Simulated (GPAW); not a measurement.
# X-ray absorption near the Rh L₃ edge of YRh with and without a core hole

YRh, cubic, space group Pm3̄m (No. 221), with a = 3.407 Å. The absorbing Rh atom has eight Y at 2.95 Å and six Rh at 3.41 Å as nearest neighbours. GPAW gave the spectrum, with LDA and dipole transitions into the empty bands. The lines are broadened by a Gaussian of 2.13 eV full width that widens to 3.5 eV at 25 eV.

Both curves are for the same site and scaled to the same mean over the first 20 eV, so a change of the whole doesn't show. Each counts energy from its own Fermi level.

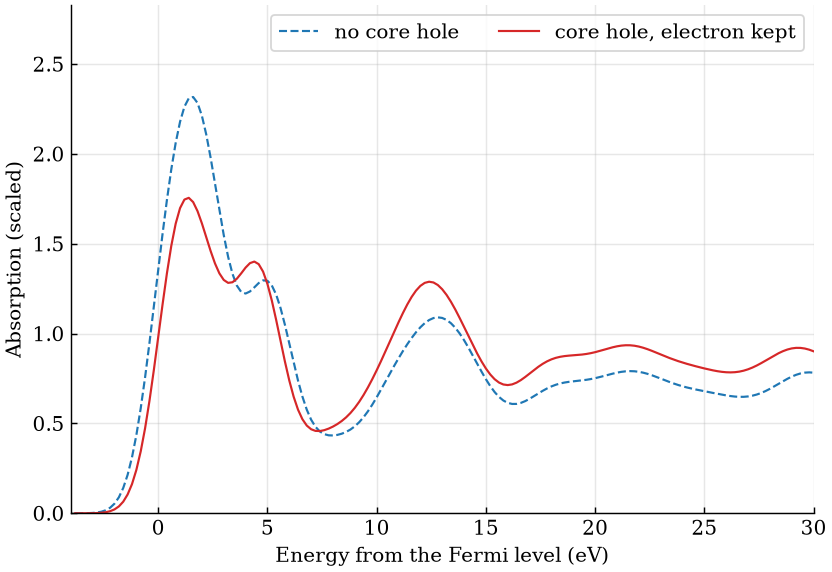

With the hole, the first 6 eV of the scaled curve hold 15 % less weight than without it. Point by point the curves differ by up to 26 % of the greatest height. In a metal the hole can pull levels below the Fermi level, where they fill and no longer absorb. A strong maximum moves from 1.5 to 1.4 eV and shrinks to 76 % of its height. Only the L₃ part is shown: the L₂ edge isn't added. Only 5.9 Å part a hole from its images, so a larger cell could change the shape somewhat.

Values given without a source come from calculations.

What the underlying runs cost (GPAW, LDA, YRh, cutoff 430 eV), all on 4 MPI ranks of Intel Xeon Platinum 8488C (Sapphire Rapids), shared host:

| run | atoms | k-mesh | spectrum's k-mesh | empty bands | core hole | wall time |
| --- | --- | --- | --- | --- | --- | --- |
| SCF | 2 | 7×7×7 | – | – | – | 11 s |
| core-level spectrum | 2 | 10×10×10 | 8×8×8 | 37 | – | 18 s |
| core-level spectrum | 8 | 5×5×5 | 6×6×6 | 137 | XCH | 61 s |
